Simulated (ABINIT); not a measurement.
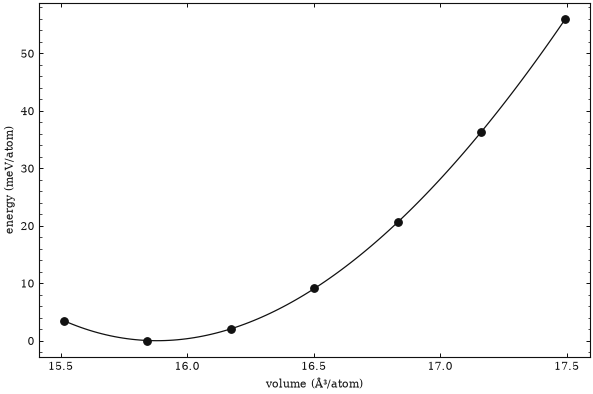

The picture above shows the energy against volume for MnAu, space group Pm-3m (No. 221).

Structure:
```
Au Mn
1.0
     3.20776    0.00000    0.00000
     0.00000    3.20776    0.00000
     0.00000    0.00000    3.20776
Au Mn
1 1
Direct
  0.00000 0.00000 0.00000
  0.50000 0.50000 0.50000
```

How it was computed, with ABINIT 10.8.3: plane-wave DFT, collinear spins; energies at scaled volumes of the given cell, shape and fractions fixed, counted from the fit's minimum, third-order Birch-Murnaghan fit. Level: PBEsol, collinear spin, no spin-orbit coupling.

| setting | value |
| --- | --- |
| k mesh | 7×7×7 |
| occupations | Fermi–Dirac |
| smearing width | 0.05 eV |
| potentials | JTH PAW PBE v2.0 |
| wave cutoff | 707.5 eV |
| program settings | ecut fine grid 1306.15 eV |

From this curve and the settings, what does the calculation give for the pressure and cell moment at the same points?

The pressure falls from 3.22 GPa at volume 15.51 Å³/atom to −10.38 GPa at 17.49 Å³/atom, and changes sign near 15.87 Å³/atom. The cell moment rises from 4.17 μB at volume 15.51 Å³/atom to 4.33 μB at 17.49 Å³/atom.

```json
{"volume (Å³/atom)": "15.51", "pressure (GPa)": "3.22", "cell moment (μB)": "4.17"}
{"volume (Å³/atom)": "15.84", "pressure (GPa)": "0.22", "cell moment (μB)": "4.21"}
{"volume (Å³/atom)": "16.17", "pressure (GPa)": "-2.30", "cell moment (μB)": "4.26"}
{"volume (Å³/atom)": "16.50", "pressure (GPa)": "-4.55", "cell moment (μB)": "4.29"}
{"volume (Å³/atom)": "16.83", "pressure (GPa)": "-6.67", "cell moment (μB)": "4.32"}
{"volume (Å³/atom)": "17.16", "pressure (GPa)": "-8.63", "cell moment (μB)": "4.33"}
{"volume (Å³/atom)": "17.49", "pressure (GPa)": "-10.38", "cell moment (μB)": "4.33"}
```

Caveats: pressures at fixed basis lie under the slope of the energies; spin-orbit coupling left out, heavy elements.

Time and hardware: the PBEsol equation of state behind this (2 atoms in its input) took 8.9 min on one thread of Arm Neoverse V2. The command was `abinit run.abi > log 2>&1`. The host was shared, so the time is rough.
